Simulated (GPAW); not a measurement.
# ZrSe2 (P-3m1): G0W0 on several meshes in GPAW

Wanted: mesh dependence and cost of G0W0 for ZrSe2 (P-3m1).

Method: LDA and many-body steps on it, plane waves, in GPAW 26.7.0.

The database entry behind the starting cell differs from later determinations by our own check (c about 0.8 % long), so it need not match the best structure at ambient conditions.

## 1. Starting point

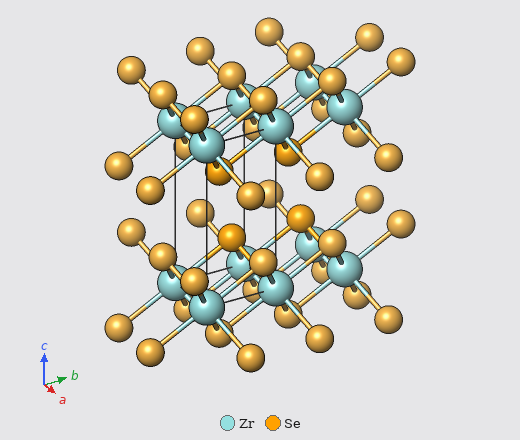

Start, viewed slightly off an axis; zirconium light teal, selenium orange. 1×2×1 cells are drawn. Some periodic images of atoms are drawn too.

As a file:

```xyz
3
Lattice="3.7980 0.0000 0.0000 -1.8990 3.2892 0.0000 0.0000 0.0000 6.1920" Properties=species:S:1:pos:R:3 pbc="T T T"
Zr    0.0000    0.0000    0.0000
Se    0.0000    2.1928    1.5480
Se    1.8990    1.0964    4.6440
```

The cell and positions come from the Crystallography Open Database and are kept as given unless a step says otherwise.

## 2. Empty states on the mesh, 6×6×4 mesh, 506 bands

This step: GPAW 26.7.0; DFT, LDA, plane waves, PAW.

The sums over transitions need many empty states on a uniform mesh; this step solves for them.

File run.py:

```python
import json
import numpy as np
from gpaw.mpi import world
from gpaw import GPAW

calc = GPAW('gs.gpw').fixed_density(kpts={'size': (6, 6, 4), 'gamma': True},
    parallel={'domain': 1, 'band': 1},
    txt='nscf.txt')
calc.diagonalize_full_hamiltonian(nbands=506)
calc.write('full.gpw', mode='all')
res = {}
kpts = calc.get_ibz_k_points()
res['kpts'] = kpts
res['eigenvalues'] = [calc.get_eigenvalues(kpt=k) for k in range(len(kpts))]
res['n_electrons'] = calc.get_number_of_electrons()

if world.rank == 0:
    with open('result.json', 'w') as f:
        json.dump(res, f, default=lambda x: x.tolist())
```

Command:

```bash
> mpirun -n 4 gpaw python run.py
```

Numbers of over 12 decimals in the logs are rounded to 6 here.

What it wrote:

```text
Diagonalizing LCAO Hamiltonian
Converting LCAO to pw mode
convergence criteria:
- Maximum integral of absolute [eigenst]ate change: 4e-08 eV^2 / valence electron
maximum number of iterations: 100

SCF iterations
|iter     |     time |      energy | eigst |  dens |
|iter:   1|  |             | +0.67 |       |
|iter:   2|  |             | -1.17 |       |
|iter:   3|  |             | -2.09 |       |
[...]
|iter:   8|  |             | -6.81 |       |
|iter:   9|  |             | -7.34 |       |
|iter:  10|  |             | -7.74c|       |
SCF steps: 10
  __  _  _
 | _ |_)|_||  |
 |__||  | ||/\| - 26.7.0

Input parameters:
  mode=PW(ecut=450.000000),
  convergence={'density': 1e-06, 'bands': -3},
  gpts=array([20, 20, 32]),
  kpts=MonkhorstPack(size=(6, 6, 4), gamma=True),
  maxiter=100,
  nbands=19,
  occupations=Occupations(name='fermi-dirac', width=0.001, fixmagmom=False),
  parallel={'domain': 1, 'band': 1},
  xc=XC(name='LDA')
Matrix size: 1713x1713
# Writing to full.gpw (mode='all')
  [... matrices ...]

timing:  # [seconds]
  Total: 14.899  # ━━━━━━━━━━━━━━━━━━━━━━━━━━━━━━━━━━━━━━━━━━━━━━━━━━━━━━━━━━
```

The job ended after 19 s (4 MPI ranks of Intel Xeon 6975P-C (Granite Rapids), shared host; peak memory 1.8 GiB).

Numbers from this step:

- gap: 0.2860 eV
- k of the valence top: 0, 0, 0
- k of the conduction bottom: 0.5, 0.5, 0.5
- least direct gap: 0.9678 eV
- k points computed: 24
- lowest point of the top converged band, above the valence top: 185.1391 eV

On this mesh the gap is 0.286 eV.

## 3. 6×6×4

G0W0 replaces the xc potential by the self-energy, built once from these orbitals. Only a window of levels is corrected, while the sums run over the empty bands that the input names.

This step: G0W0 on LDA, plane waves, PAW.

File run.py:

```python
import json
import numpy as np
from gpaw.mpi import world
from gpaw.response.g0w0 import G0W0

gw = G0W0('full.gpw',
    filename='gw',
    kpts=[0, 23],
    bands=(10, 14),
    ecut=120,
    nbands=230,
    integrate_gamma='WS',
    ppa=True)
gw.calculate()
res = {mode: {k: v for k, v in r.items() if k != 'sigma_eskwn'}
       for mode, r in gw.all_results.items()}

if world.rank == 0:
    with open('result.json', 'w') as f:
        json.dump(res, f, default=lambda x: x.tolist())
```

Command:

```bash
> mpirun -n 4 gpaw python run.py
```

What it wrote:

```text
Using integrator: PointIntegrator
FrequencyGridDescriptor(from 0.000+0.000j to 0.000+27.211j eV, 2 points)
Nonperiodic BCs:  [False False False]
Using integrator: PointIntegrator
FrequencyGridDescriptor(from 0.000+0.000j to 0.000+27.211j eV, 2 points)
Nonperiodic BCs:  [False False False]
  ___  _ _ _
 |   || | | |
 | | || | | |
 |__ ||_____|
 |___|

BZ k-points: Symmetries present (total): 12

  [... matrices ...]
144 k-points: 6 x 6 x 4 Monkhorst-Pack grid + [1/12,1/12,1/8]
24 k-points in the irreducible part of the Brillouin zone
       k-points in crystal coordinates                weights
   0:     0.00000000    0.00000000    0.00000000          1/144
   1:     0.00000000    0.00000000    0.25000000          2/144
   2:     0.00000000    0.00000000    0.50000000          1/144
   3:     0.16666667    0.00000000   -0.25000000          6/144
   4:     0.16666667    0.00000000    0.00000000          6/144
   5:     0.16666667    0.00000000    0.25000000          6/144
   6:     0.16666667    0.00000000    0.50000000          6/144
   7:     0.33333333   -0.16666667    0.00000000          6/144
   8:     0.33333333   -0.16666667    0.25000000         12/144
   9:     0.33333333   -0.16666667    0.50000000          6/144
          ...
  23:     0.50000000    0.50000000    0.50000000          3/144

Distributing spins, k-points and bands (1 x 2 x 4) over 4 processes
Number of blocks: 1

Quasi particle states:
k-points (IBZ indices): [0, 23]
Band range: (10, 14)
  [... matrices ...]
Computational parameters:
Plane wave cut-off: 120 eV
Number of bands: 230
Coulomb cutoff: None
Broadening: 0.1 eV

fxc modes: GW
Kernel: RPA
Using Godby-Needs plasmon-pole approximation:
  Fitting energy: i*E0, E0 = 1.000 Hartree
Summing all q:

Calculating screened Coulomb potential
No Coulomb truncation
FrequencyGridDescriptor(from 0.000+0.000j to 0.000+27.211j eV, 2 points)
Removing empty qpoint cache files...

Calculating chi0 body with:
    Ground state adapter containing:
    Number of spins: 1
    Number of kpoints: 144
    Number of irreducible kpoints: 24
    Number of completely occupied states: 12
    Number of partially occupied states: 12
    Occupied states memory: 2.34375 M / cpu

    Linear response parametrization:
    q_c: [1.3877787807814457e-17, 1.3877787807814457e-17, 0.0]
    Number of frequency points: 2
    Planewave cutoff: 120.0
    Number of bands: 230
    Number of planewaves: 245
    Broadening (eta): 1e-06
    comm.size: 4
    kncomm.size: 4
    blockcomm.size: 1

    Memory estimate of potentially large arrays:
        chi0_wGG: 1.831818 M / cpu
Integrating chi0 body.

Symmetries of q_c:
    Direct symmetries (Uq -> q): 12
    Indirect symmetries (TUq -> q): 0
In total 12 allowed symmetries.

  [... matrices ...]
24 groups of equivalent kpoints. 83.333333% reduction.

Integral kind: response function
Integrating chi0 head and wings.

Symmetries of q_c:
    Direct symmetries (Uq -> q): 12
    Indirect symmetries (TUq -> q): 0
In total 12 allowed symmetries.

  [... matrices ...]
24 groups of equivalent kpoints. 83.333333% reduction.

Integral kind: response function wings

Calculating chi0 body with:
    Ground state adapter containing:
    Number of spins: 1
    Number of kpoints: 144
    Number of irreducible kpoints: 24
    Number of completely occupied states: 12
    Number of partially occupied states: 12
[... the further q-points ...]

Results:
f:      Occupation numbers
eps:     KS-eigenvalues [eV]
vxc:     KS vxc [eV]
exx:     Exact exchange [eV]
sigma:   Self-energies [eV]
dsigma:  Self-energy derivatives
Z:       Renormalization factors
qp:      QP-energies [eV]

k-point 0 (0): (0.000, 0.000, 0.000)                GW
band       f     eps     vxc     exx   sigma  dsigma       Z      qp
                                                                   GW
  10   1.000   5.303 -16.066 -17.461   1.184  -0.277   0.783   5.137
  11   1.000   5.353 -15.796 -17.313   1.296  -0.280   0.781   5.180
  12   0.000   6.321 -16.225 -10.600  -4.439  -0.289   0.776   7.240
  13   0.000   6.321 -16.225 -10.600  -4.439  -0.289   0.776   7.240

k-point 1 (23): (0.500, 0.500, 0.500)                GW
band       f     eps     vxc     exx   sigma  dsigma       Z      qp
                                                                   GW
  10   1.000   4.305 -15.476 -17.514   1.674  -0.284   0.779   4.021
  11   1.000   4.380 -15.356 -17.366   1.664  -0.288   0.777   4.112
  12   0.000   5.639 -14.785  -9.973  -3.911  -0.278   0.783   6.344
  13   0.000   7.775 -17.949 -10.989  -5.430  -0.303   0.767   8.949
```

It took 4 min on 4 MPI ranks; peak memory 1.8 GiB.

This step gave:

```yaml
g0w0_gap_on_the_points_computed: 1.164 eV
least_direct_g0w0_gap_on_the_computed_points: 2.061 eV
z_at_the_valence_top: 0.7814
z_at_the_conduction_bottom: 0.7825
starting_gap_on_the_mesh: 0.2860 eV
k_of_the_valence_top: 0, 0, 0
k_of_the_conduction_bottom: 0.5, 0.5, 0.5
```

The gap on the mesh goes from 0.29 eV to 1.16 eV, a correction of +0.88 eV.

## 4. Empty states on the mesh, 3×3×2 mesh, 240 bands

This step: DFT, LDA, plane waves, PAW.

File run.py:

```python
import json
import numpy as np
from gpaw.mpi import world
from gpaw import GPAW

calc = GPAW('gs.gpw').fixed_density(kpts={'size': (3, 3, 2), 'gamma': True},
    parallel={'domain': 1, 'band': 1},
    txt='nscf.txt')
calc.diagonalize_full_hamiltonian(nbands=240)
calc.write('full.gpw', mode='all')
res = {}
kpts = calc.get_ibz_k_points()
res['kpts'] = kpts
res['eigenvalues'] = [calc.get_eigenvalues(kpt=k) for k in range(len(kpts))]
res['n_electrons'] = calc.get_number_of_electrons()

if world.rank == 0:
    with open('result.json', 'w') as f:
        json.dump(res, f, default=lambda x: x.tolist())
```

Command:

```bash
> mpirun -n 4 gpaw python run.py
```

What it wrote:

```text
Diagonalizing LCAO Hamiltonian
Converting LCAO to pw mode
convergence criteria:
- Maximum integral of absolute [eigenst]ate change: 4e-08 eV^2 / valence electron
maximum number of iterations: 100

SCF iterations
|iter     |     time |      energy | eigst |  dens |
|iter:   1|  |             | +0.68 |       |
|iter:   2|  |             | -1.20 |       |
|iter:   3|  |             | -2.15 |       |
[...]
|iter:   8|  |             | -6.66 |       |
|iter:   9|  |             | -7.15 |       |
|iter:  10|  |             | -7.79c|       |
SCF steps: 10
  __  _  _
 | _ |_)|_||  |
 |__||  | ||/\| - 26.7.0

Input parameters:
  mode=PW(ecut=450.000000),
  convergence={'density': 1e-06, 'bands': -3},
  gpts=array([20, 20, 32]),
  kpts=MonkhorstPack(size=(3, 3, 2), gamma=True),
  maxiter=100,
  nbands=19,
  occupations=Occupations(name='fermi-dirac', width=0.001, fixmagmom=False),
  parallel={'domain': 1, 'band': 1},
  xc=XC(name='LDA')
Matrix size: 1713x1713
# Writing to full.gpw (mode='all')
  [... matrices ...]

timing:  # [seconds]
  Total: 4.110  # ━━━━━━━━━━━━━━━━━━━━━━━━━━━━━━━━━━━━━━━━━━━━━━━━━━━━━━━━━━━
```

Wall time 7.3 s (4 MPI ranks); peak memory 1.4 GiB; 28 s of CPU time.

This step gave:

* gap: 0.5194 eV
* k of the valence top: 0, 0, 0
* k of the conduction bottom: 0.3333, 0, 0.5
* least direct gap: 0.9678 eV
* k points computed: 6
* lowest point of the top converged band, above the valence top: 106.5334 eV

On this mesh the gap is 0.519 eV.

## 5. 3×3×2

This step: G0W0 on LDA, plane waves, PAW.

File run.py:

```python
import json
import numpy as np
from gpaw.mpi import world
from gpaw.response.g0w0 import G0W0

gw = G0W0('full.gpw',
    filename='gw',
    kpts=[0, 3],
    bands=(10, 14),
    ecut=120,
    nbands=230,
    integrate_gamma='WS',
    ppa=True)
gw.calculate()
res = {mode: {k: v for k, v in r.items() if k != 'sigma_eskwn'}
       for mode, r in gw.all_results.items()}

if world.rank == 0:
    with open('result.json', 'w') as f:
        json.dump(res, f, default=lambda x: x.tolist())
```

Command:

```bash
> mpirun -n 4 gpaw python run.py
```

What it wrote:

```text
Using integrator: PointIntegrator
FrequencyGridDescriptor(from 0.000+0.000j to 0.000+27.211j eV, 2 points)
Nonperiodic BCs:  [False False False]
Using integrator: PointIntegrator
FrequencyGridDescriptor(from 0.000+0.000j to 0.000+27.211j eV, 2 points)
Nonperiodic BCs:  [False False False]
  ___  _ _ _
 |   || | | |
 | | || | | |
 |__ ||_____|
 |___|

BZ k-points: Symmetries present (total): 12

  [... matrices ...]
18 k-points: 3 x 3 x 2 Monkhorst-Pack grid + [0.000000,0.000000,1/4]
6 k-points in the irreducible part of the Brillouin zone
       k-points in crystal coordinates                weights
   0:     0.00000000    0.00000000    0.00000000          1/18
   1:     0.00000000    0.00000000    0.50000000          1/18
   2:     0.33333333    0.00000000    0.00000000          6/18
   3:     0.33333333    0.00000000    0.50000000          6/18
   4:     0.33333333    0.33333333    0.00000000          2/18
   5:     0.33333333    0.33333333    0.50000000          2/18

Distributing spins, k-points and bands (1 x 2 x 4) over 4 processes
Number of blocks: 1

Quasi particle states:
k-points (IBZ indices): [0, 3]
Band range: (10, 14)
  [... matrices ...]
Computational parameters:
Plane wave cut-off: 120 eV
Number of bands: 230
Coulomb cutoff: None
Broadening: 0.1 eV

fxc modes: GW
Kernel: RPA
Using Godby-Needs plasmon-pole approximation:
  Fitting energy: i*E0, E0 = 1.000 Hartree
Summing all q:

Calculating screened Coulomb potential
No Coulomb truncation
FrequencyGridDescriptor(from 0.000+0.000j to 0.000+27.211j eV, 2 points)
Removing empty qpoint cache files...

Calculating chi0 body with:
    Ground state adapter containing:
    Number of spins: 1
    Number of kpoints: 18
    Number of irreducible kpoints: 6
    Number of completely occupied states: 12
[...]
q_c: [0.0, 0.0, 0.0]
    Number of frequency points: 2
    Planewave cutoff: 120.0
    Number of bands: 230
    Number of planewaves: 245
    Broadening (eta): 1e-06
    comm.size: 4
    kncomm.size: 4
    blockcomm.size: 1

    Memory estimate of potentially large arrays:
        chi0_wGG: 1.831818 M / cpu
Integrating chi0 body.

Symmetries of q_c:
    Direct symmetries (Uq -> q): 12
    Indirect symmetries (TUq -> q): 0
In total 12 allowed symmetries.

  [... matrices ...]
6 groups of equivalent kpoints. 66.666667% reduction.

Integral kind: response function
Integrating chi0 head and wings.

Symmetries of q_c:
    Direct symmetries (Uq -> q): 12
    Indirect symmetries (TUq -> q): 0
In total 12 allowed symmetries.

  [... matrices ...]
6 groups of equivalent kpoints. 66.666667% reduction.

Integral kind: response function wings

Calculating chi0 body with:
    Ground state adapter containing:
    Number of spins: 1
    Number of kpoints: 18
    Number of irreducible kpoints: 6
    Number of completely occupied states: 12
    Number of partially occupied states: 12
    Occupied states memory: 2.34375 M / cpu

[... the further q-points ...]

Results:
f:      Occupation numbers
eps:     KS-eigenvalues [eV]
vxc:     KS vxc [eV]
exx:     Exact exchange [eV]
sigma:   Self-energies [eV]
dsigma:  Self-energy derivatives
Z:       Renormalization factors
qp:      QP-energies [eV]

k-point 0 (0): (0.000, 0.000, 0.000)                GW
band       f     eps     vxc     exx   sigma  dsigma       Z      qp
                                                                   GW
  10   1.000   5.303 -16.066 -17.973   1.632  -0.281   0.781   5.087
  11   1.000   5.353 -15.796 -17.411   1.431  -0.282   0.780   5.209
  12   0.000   6.321 -16.225 -10.151  -4.819  -0.290   0.775   7.293
[...]
k-point 1 (3): (0.333, 0.000, 0.500)                GW
band       f     eps     vxc     exx   sigma  dsigma       Z      qp
                                                                   GW
[...]
12   0.000   5.872 -14.970  -9.698  -4.313  -0.281   0.781   6.622
  13   0.000   7.675 -17.497 -10.941  -5.195  -0.307   0.765   8.716
```

The job ended after 21 s (4 MPI ranks; peak memory 1.3 GiB).

Numbers from this step:

```yaml
g0w0_gap_on_the_points_computed: 1.412 eV
least_direct_g0w0_gap_on_the_computed_points: 2.084 eV
z_at_the_valence_top: 0.7801
z_at_the_conduction_bottom: 0.7808
starting_gap_on_the_mesh: 0.5194 eV
k_of_the_valence_top: 0, 0, 0
k_of_the_conduction_bottom: 0.3333, 0, 0.5
```

Against G0W0 in GPAW (6×6×4 mesh, 230 bands, screening to 120 eV, Godby-Needs plasmon pole), the gap moves by +0.248 eV.

## 6. Side by side

Times are wall times on 4 MPI ranks of Intel Xeon 6975P-C (Granite Rapids), shared host, good to a factor of about two.

| run | mesh | bands | screening cutoff (eV) | DFT gap (eV) | gap on the mesh (eV) | direct (eV) | time |
| --- | --- | --- | --- | --- | --- | --- | --- |
| 6×6×4 | 6×6×4 | 230 | 120 | 0.286 | 1.164 | 2.061 | 4 min |
| 3×3×2 | 3×3×2 | 230 | 120 | 0.519 | 1.412 | 2.084 | 21 s |

## 7. What came out

```
6×6×4        : 1.164 eV
3×3×2        : 1.412 eV
known limits : not at the basis limit; no spin-orbit coupling; coarse k mesh
```

What this shows: 3×3×2: +0.248 eV against 6×6×4, +0.233 eV of it in the start. Bands and cutoff are finite, so the gap is not at the basis limit. The miss can reach some tenths of an eV and take either sign; the mesh is an error of its own. These stock PAW sets were not made for GW; the filled d or f shell of Se lies in the frozen core, which bears on start and correction. In the G0W0 runs levels were corrected at 2 k points alone, so a gap called «on the mesh» is the least over those, and an edge elsewhere would be missed. The 6×6×4 mesh is coarse for this cell, which bears on the long-range parts of exchange and screening. The many-body steps are scalar-relativistic: spin-orbit coupling is not in them.

[Paths, hosts, dates, memory and timing lines, banners, echoed tables and standing remarks are left out of the program output.]

[Logs are printed without paths, hosts, clocks, repeated set-up lines and the standing remarks that a program may print on its own settings, such as how far it seeks lower states.]

[Runs of the session that timed out or met a known fault of the program may be left out.]

[Hosts, paths, dates, database ids (printed as entryN), source tags and the programs' standing remarks are cut or masked in the printed files.]
